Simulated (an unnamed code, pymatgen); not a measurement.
# The cell of SrTiO₃ by eight functionals, against the measured one

SrTiO₃ (space group Pm3̄m, No. 221), with a = 3.899 Å, as measured (doi:10.4236/jmp.2011.211175). The cell and the atoms were relaxed at zero pressure with eight functionals in the unnamed code.

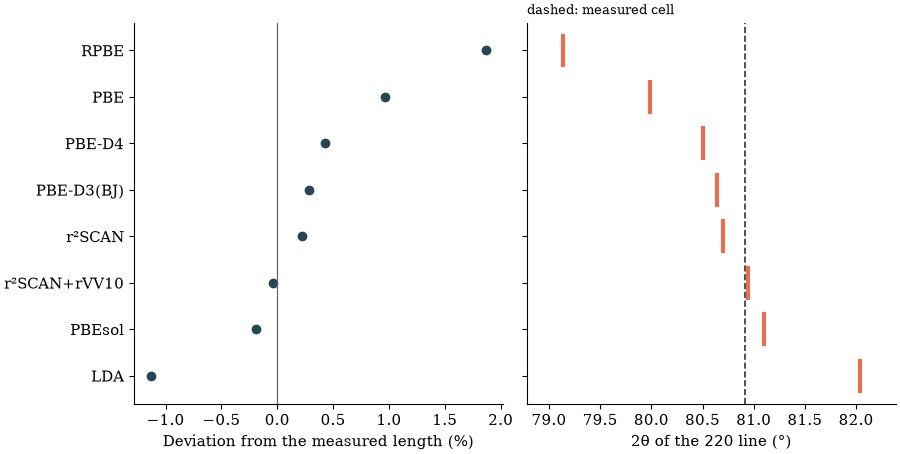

r²SCAN+rVV10 comes closest to the measured volume (−0.1 %); LDA gives the smallest cell (−3.4 %) and RPBE the largest (+5.7 %). LDA, PBEsol and PBE follow in their usual order: LDA binds most strongly, PBE least. The dispersion correction in PBE-D3(BJ) makes the cell's volume 2.0 % smaller than with PBE alone. In a powder pattern that matters: with Co Kα₁ radiation (1.7890 Å) the (220) line stands at 80.91° for the measured cell and between 79.13° and 82.04° for the computed ones, a smaller cell giving the larger angle. The computed cells leave out thermal expansion and zero-point motion, which usually make a real cell slightly larger; the temperature of the measurement isn't recorded.

```
  functional  a (Å)  volume (%)
    measured  3.899            
         LDA  3.855        −3.4
      PBEsol  3.891        −0.6
r²SCAN+rVV10  3.898        −0.1
      r²SCAN  3.908        +0.7
  PBE-D3(BJ)  3.910        +0.8
      PBE-D4  3.916        +1.3
         PBE  3.937        +2.9
        RPBE  3.972        +5.7
```

Measured cost of the runs behind these results (SrTiO3), all on 4 threads of Arm Neoverse V1, shared host:

| program | run | level | atoms | k-mesh | cutoff | wall time |
| --- | --- | --- | --- | --- | --- | --- |
| pymatgen | X-ray powder pattern | – | – | – | – | 1.9 s |
| unnamed code | cell relaxation | PBE | 5 | 7×7×7 | 420 eV | 4 s |
| unnamed code | cell relaxation | LDA | 5 | 7×7×7 | 420 eV | 3.9 s |
| unnamed code | cell relaxation | PBEsol | 5 | 7×7×7 | 420 eV | 3.6 s |
| unnamed code | cell relaxation | PBE-D3(BJ) | 5 | 7×7×7 | 420 eV | 3.6 s |
| unnamed code | cell relaxation | PBE-D4 | 5 | 7×7×7 | 420 eV | 4.3 s |
| unnamed code | cell relaxation | RPBE | 5 | 7×7×7 | 420 eV | 4.3 s |
| unnamed code | cell relaxation | r2SCAN | 5 | 7×7×7 | 500 eV | 5 s |
| unnamed code | cell relaxation | r2SCAN+rVV10 | 5 | 7×7×7 | 500 eV | 5.8 s |
